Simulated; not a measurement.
# How the atoms sit in TlCl

TlCl, orthorhombic, space group Cmcm (No. 63), a = 4.108 Å, b = 11.659 Å and c = 4.481 Å. This is the relaxed structure, by LDA.

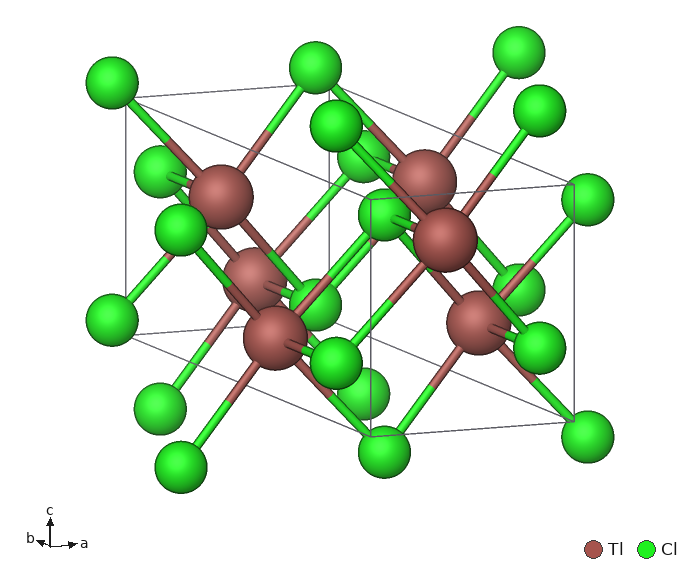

The frame is the conventional cell. Atoms beyond the cell are drawn where they complete the neighbours of those inside.

Each Tl has five Cl neighbours, one at 2.90 Å and four at 3.06 Å, at the corners of a square pyramid. The TlCl₅ square pyramids share edges and corners with one another. Each Cl is bound to five Tl. The bonds drawn link the atoms into layers; none run from one layer to the next.

With 4 formula units in a cell of 214.6 Å³ the density is 7.42 g/cm³. This is not the usual form of TlCl, which has the space group Pm3̄m.

Cost of the run (cell relaxation, LDA, TlCl, 4 atoms, charge +0.16, k-mesh 10×10×8, cutoff 420 eV): 41 s of wall time on 4 threads of Arm Neoverse V2, shared host.
